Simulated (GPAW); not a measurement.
# MnO2: anisotropy with GPAW

Aim: the anisotropy of MnO2 from the Kohn–Sham states of one collinear run.

Method: PBE with U = 2.4 eV on Mn d; plane waves with GPAW's PAW setups, scalar-relativistic, in GPAW 26.7.0.

## 1. The structure

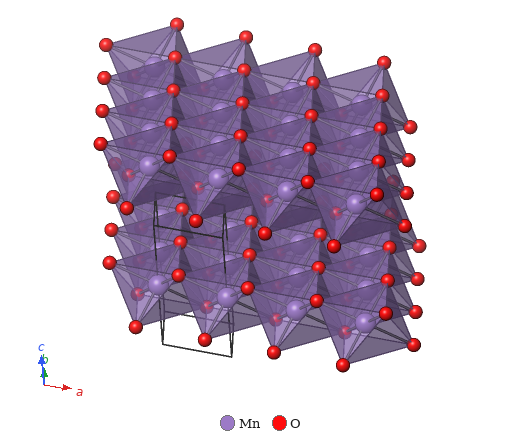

The cell as given, slightly off an axis (manganese light purple, oxygen red). 3×3×2 cells are drawn. Some periodic images of atoms are drawn too.

The cell comes from a database of computed structures and need not be the stable phase.

## 2. Self-consistent state

All later steps read the density of this run. A Hubbard term is added for the open shell, at a value in common use.

order1.py reads:

```python
import json
import numpy as np
from ase import Atoms
from ase.parallel import paropen, parprint
from gpaw import GPAW

atoms = Atoms(['Mn', 'O', 'O'],
    cell=[[2.85657818, 0.0, 0.0],
         [-1.42828909, 2.47386927, 0.0],
         [0.0, 0.0, 4.60137406]],
    scaled_positions=[[0.0, 0.0, 0.5],
         [0.66666667, 0.33333333, 0.29370743],
         [0.33333333, 0.66666667, 0.70629257]],
    pbc=True,
    magmoms=[4.5, 0.0, 0.0])
atoms.calc = GPAW(mode={'name': 'pw', 'ecut': 700},
    xc='PBE',
    kpts={'size': (8, 8, 8), 'gamma': True},
    occupations={'name': 'fermi-dirac', 'width': 0.05},
    convergence={'density': 1e-05, 'energy': 1e-05},
    maxiter=200,
    setups={'Mn': ':d,2.4'},
    symmetry={'tolerance': 1e-4},
    txt='order1.txt')
e = atoms.get_potential_energy(force_consistent=True)
res = {'free_energy': e, 'energy_sigma0': atoms.get_potential_energy(), 'fermi_energy': atoms.calc.get_fermi_level()}
res['moments'] = atoms.get_magnetic_moments().tolist()
res['total'] = atoms.get_magnetic_moment()
parprint('site moments (muB):', np.round(res['moments'], 3))
parprint(f"total moment: {res['total']:.3f} muB")
parprint(f'free energy: {e:.6f} eV')
atoms.calc.write('order1.gpw')
with paropen('results.json', 'w') as f:
    json.dump(res, f)
```

The run is started by

```console
OMP_NUM_THREADS=1 mpirun -n 2 gpaw python order1.py > order1.log
```

What it wrote:

```text
site moments (muB): [ 3.011 -0.022 -0.022]
total moment: 3.000 muB
free energy: -23.493836 eV

--- order1.txt ---
Input parameters:
  mode=PW(ecut=700),
  convergence={'density': 1e-05, 'energy': 1e-05},
  kpts=MonkhorstPack(size=(8, 8, 8), gamma=True),
  maxiter=200,
  occupations=Occupations(name='fermi-dirac', width=0.05),
  setups={'Mn': ':d,2.4'},
  symmetry=Symmetry(tolerance=0.0001),
  xc=XC(name='PBE')

Diagonalizing LCAO Hamiltonian
Converting LCAO to pw mode

        O

       Mn
           O

Atoms  # Å, Bohr magnetons
|   | symbol |         x |        y |        z |    initial magnetic moments |
|---|--------|-----------|----------|----------|-----------------------------|
| 0 |     Mn |  0.000000 | 0.000000 | 2.300687 | ( 0.0000,  0.0000,  4.5000) |
| 1 |      O |  1.428289 | 0.824623 | 1.351458 | ( 0.0000,  0.0000,  0.0000) |
| 2 |      O | -0.000000 | 1.649246 | 3.249916 | ( 0.0000,  0.0000,  0.0000) |

Unit cell  # Å
| periodic |         x |        y |        z |  lengths |     angles |
|----------|-----------|----------|----------|----------|------------|
|      yes |  2.856578 | 0.000000 | 0.000000 | 2.856578 |  90.000000 |
|      yes | -1.428289 | 2.473869 | 0.000000 | 2.856578 |  90.000000 |
|      yes |  0.000000 | 0.000000 | 4.601374 | 4.601374 | 120.000000 |

Number of symmetries: 12

BZ-sampling:
  Number of BZ points: 512
  Number of IBZ points: 65

  Monkhorst-Pack size: [8, 8, 8]
  Monkhorst-Pack shift: [0.0625, 0.0625, 0.0625]

Plane wave coefficients: 1387
Cutoff: 700.0 eV

Spin-components: 2 (collinear spins)
Bands:           21
Projectors:      16
Spin-degeneracy: 1
Datatype:        complex128

Parallelization:
  kpt:    2
  domain: 1
  band:   1

Density:
  Valence electrons: 27.0
  Components: 2
  Grid points: [18 18 30]
  Charge: 0.0  # |e|

Potential:
  Grid points: [18 18 30]

[... setups left out ...]
Reference energy: -35595.792675  # eV

eigensolver:
  PPCG
  Converge bands: occupied
  niter=2

density mixing:
  MSR1-Mixer
  Pratt-step length: 0.05
  Maximum mixing coefficient: 0.75
  Old densities: 10
  SVD Regularization: 0.005
  Good broyden scale: 1.0
  Trust region scale: 1.0
  Backstep threshold: 4.0
  History deletion threshold: 6.0
  Fourier metric: weight=20.0, sigma=0.015

occupation numbers:
  Fermi-Dirac:
    width: 0.0500  # eV

poisson solver:
  ecut: 5600.0  # eV

xc functional:
  name: PBE with 2 nearest neighbor stencil

convergence criteria:
- Maximum integral of absolute [dens]ity change: 1e-05 electrons / valence electron
- Maximum [total energy] change in last 3 cyles: 1e-05 eV / valence electron
- Maximum integral of absolute [eigenst]ate change: 4e-08 eV^2 / valence electron
maximum number of iterations: 200

SCF iterations
|iter     |      energy | eigst |  dens |  magmom |
|---------|-------------|-------|-------|---------|
|iter:   1|       0s |  -25.132076 | +0.29 |       |  +4.5023|
|iter:   2|       3s |  -24.172712 | -1.64 | -0.76 |  +4.4272|
|iter:   3|       6s |  -23.128519 | -1.08 | -0.83 |  +3.9070|
|iter:   4|       9s |  -23.262205 | -2.51 | -1.21 |  +3.6083|
|iter:   5|      11s |  -23.418959 | -2.26 | -1.36 |  +3.1918|
|iter:   6|      14s |  -23.481277 | -2.98 | -1.79 |  +2.9633|
|iter:   7|      17s |  -23.492902 | -3.52 | -2.07 |  +2.9891|
|iter:   8|      19s |  -23.493767 | -3.89 | -2.45 |  +3.0019|
|iter:   9|      22s |  -23.493832 | -5.79 | -3.20 |  +3.0017|
|iter:  10|      25s |  -23.493836c| -6.51 | -3.64 |  +3.0004|
|iter:  11|      28s |  -23.493836c| -7.76c| -4.34 |  +3.0000|
|iter:  12|      29s |  -23.493836c| -8.22c| -5.01c|  +3.0000|

Converged in 12 steps
Energy contributions relative to reference atoms: (reference = -35595.792675)

Energy contributions:
  Kinetic:          26.712664
  Coulomb:         -27.903231
  Zero:              0.507465
  External:          0.000000
  Xc:              -22.810734
  Entropy:          -0.000000
  Spinorbit:         0.000000
  ----------------------------
  Free energy:     -23.493836
  Extrapolated:    -23.493836

dipole moment: (-3.311947, -5.736460, 0.000001)  # |e|*Ang

Total magnetic moment: (0.000000, 0.000000, 2.999979)

Local magnetic moments
|        x |        y |         z |
|----------|----------|-----------|
| 0.000000 | 0.000000 |  3.010733 |  # Mn   0
| 0.000000 | 0.000000 | -0.021686 |  # O    1
| 0.000000 | 0.000000 | -0.021686 |  # O    2

Fermi level: 4.571
Eigenvalues  # (at kpt = [0.000, 0.000, 0.000])
| band index |      eig [eV] | occ [0-1] |      eig [eV] | occ [0-1] |
|------------|---------------|-----------|---------------|-----------|
|          0 |       -77.718 |     1.000 |       -74.281 |     1.000 |
|        ... |               |           |               |           |
|          6 |        -2.805 |     1.000 |        -1.251 |     1.000 |
|          7 |        -2.150 |     1.000 |        -0.809 |     1.000 |
|          8 |        -2.149 |     1.000 |        -0.808 |     1.000 |
|          9 |         0.345 |     1.000 |         2.678 |     1.000 |
|         10 |         0.352 |     1.000 |         2.678 |     1.000 |
|         11 |         2.762 |     1.000 |         3.030 |     1.000 |
|         12 |         2.762 |     1.000 |         5.888 |     0.000 |
|         13 |         2.818 |     1.000 |         5.896 |     0.000 |
|         14 |         3.026 |     1.000 |         7.424 |     0.000 |
|         15 |         6.941 |     0.000 |         8.672 |     0.000 |
|         16 |         6.942 |     0.000 |         8.672 |     0.000 |
|         17 |        11.204 |     0.000 |        11.602 |     0.000 |
|         18 |        14.418 |     0.000 |        14.966 |     0.000 |
|         19 |        18.959 |     0.000 |        19.352 |     0.000 |
|         20 |        23.563 |     0.000 |        24.397 |     0.000 |

Gap: 2.155 eV
Transition (v -> c):
  (s=0, k=12, n=14, [0.12, 0.00, 0.50]) -> (s=0, k=18, n=15, [0.25, 0.00, -0.38])
Direct/indirect transitions are different
Direct gap: 2.289 eV
Transition at: (s=0, k=19, n=14, [0.25, 0.00, -0.25])
```

Run time: 35 s. Hardware: 2 MPI ranks of Arm Neoverse V2, shared host; peak memory 0.42 GiB.

Spin moment in the augmentation sphere by atom:

| atom | spin moment in the augmentation sphere (μB) |
| --- | --- |
| Mn1 | 3.01 |
| O2 | -0.02 |
| O3 | -0.02 |

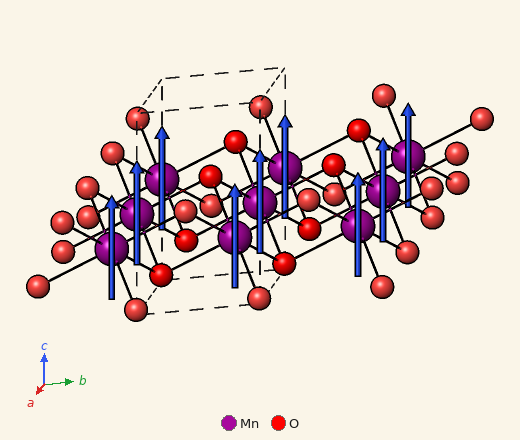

Spin moment in the augmentation sphere as arrows, the longest 3.01 μB. Up and down stand for the sign. Arrows give size and sign along the axis of quantisation, drawn up and down the page. 2×2×1 cells are drawn. Some periodic images of atoms are drawn too.

Numbers from this step:

```
magnetization : 3.000 μB
final state   : ferromagnetic
```

After 12 cycles the largest moment stands at 3.01 μB.

## 3. Non-self-consistent run

The steps that follow sum over empty states, which the ground-state run does not converge; 30 states a spin are converged here at the frozen density and written with their wave functions.

It starts from the saved density of the lowest of the states tried.

nscf.py reads:

```python
from gpaw import GPAW

calc = GPAW('order1.gpw').fixed_density(
    kpts={'size': (10, 10, 10), 'gamma': True},
    nbands=34,
    convergence={'bands': 30, 'eigenstates': 1e-9},
    eigensolver='ppcg',
    parallel={'domain': 1},
    txt='nscf.txt')
calc.write('nscf.gpw', mode='all')
```

The run is started by

```console
OMP_NUM_THREADS=1 mpirun -n 2 gpaw python nscf.py > nscf.log
```

What it wrote:

```text
Input parameters:
  mode=PW(ecut=700),
  convergence={'bands': 30, 'eigenstates': 1e-09},
  eigensolver=PPCG(niter=2, min_niter=1, max_buffer_mem=209715200, blocksize=None, rr_modulo=5, include_cg=True, promote_inner_dtype=False, tolerances=None),
  gpts=array([18, 18, 30]),
  kpts=MonkhorstPack(size=(10, 10, 10), gamma=True),
  maxiter=200,
  nbands=34,
  occupations=Occupations(name='fermi-dirac', width=0.05),
  parallel={'domain': 1},
  setups={'Mn': ':d,2.4'},
  symmetry=Symmetry(tolerance=0.0001),
  xc=XC(name='PBE')
```

The job ended after 1.7 min (2 MPI ranks; peak memory 0.6 GiB).

## 4. Magnetocrystalline anisotropy

Spin–orbit coupling is added in the basis of the saved states for each direction of the moments. The change in the band energy is the anisotropy energy, with no new self-consistent run.

anisotropy.py reads:

```python
import json
import numpy as np
from ase.parallel import paropen, parprint
from gpaw import GPAW
from gpaw.spinorbit import soc_eigenstates

calc = GPAW('nscf.gpw')
angles = [[0.0, 0.0], [90.0, 0.0], [90.0, 30.0]]  # theta, phi in degrees
res = {'rows': []}
for scale in [1.0]:
    e0 = None
    for theta, phi in angles:
        soc = soc_eigenstates(calc, n2=30, scale=scale, theta=theta, phi=phi)
        e = soc.calculate_band_energy()
        e0 = e if e0 is None else e0
        orbital = soc.get_orbital_magnetic_moments()
        res['rows'].append([scale, theta, phi, 1000 * (e - e0), orbital.tolist()])
        parprint(f'scale {scale} theta {theta:6.1f} phi {phi:6.1f}  dE = {1000 * (e - e0):9.4f} meV  |L| =', np.round(np.linalg.norm(orbital, axis=1), 4))
with paropen('results.json', 'w') as f:
    json.dump(res, f)
```

The run is started by

```console
OMP_NUM_THREADS=1 mpirun -n 2 gpaw python anisotropy.py > anisotropy.log
```

What it wrote:

```text
scale 1.0 theta    0.0 phi    0.0  dE =    0.0000 meV  |L| = [0.0068 0.0028 0.0029]
scale 1.0 theta   90.0 phi    0.0  dE =    0.1732 meV  |L| = [0.0054 0.0027 0.0027]
scale 1.0 theta   90.0 phi   30.0  dE =    0.1732 meV  |L| = [0.0054 0.0027 0.0027]
```

Run time: 8.8 s. Hardware: 2 MPI ranks; peak memory 0.78 GiB.

Directions, in the order of the table (indices of the conventional cell): [001]; [100]; [210].

Theta from the Cartesian z axis, phi from x; spin up lies along the direction. Anisotropy, by row:

| spin-orbit scale | theta (degrees) | phi (degrees) | band energy less the first direction's (meV a cell) | orbital moment of atom 1 along the direction (μB) | sum of orbital moments along the direction (μB a cell) |
| --- | --- | --- | --- | --- | --- |
| 1 | 0 | 0 | 0 | -0.00676 | -0.001059 |
| 1 | 90 | 0 | 0.1732 | -0.005367 | 1.18e-4 |
| 1 | 90 | 30 | 0.1732 | -0.005368 | 1.17e-4 |

## 5. What came out

| Property | Result |
| --- | --- |
| state | ferromagnetic |
| largest site moment | 3.01 μB |
| spread of the directions' energies | 0.173 meV a cell |
| easiest direction tried | [001] |

In words: About the ferromagnetic state the directions differ by 0.173 meV a cell, with [001] easiest. The anisotropy comes from the force theorem at a frozen potential; it needs a check on a finer mesh, and shape anisotropy is not in it.

[Logs and program files are shortened in this print: banners, set-up blocks, solver, clock and traceback lines can be left out without a mark of their own.]

[Logs are printed without paths, hosts, clocks, repeated set-up lines and the standing remarks that a program may print on its own settings, such as how far it seeks lower states.]

[Hosts, paths, dates, database ids (printed as entryN), source tags and the programs' standing remarks are cut or masked in the printed files.]

[Where a cell is said to come from a database of computed structures, the database is the Materials Project.]
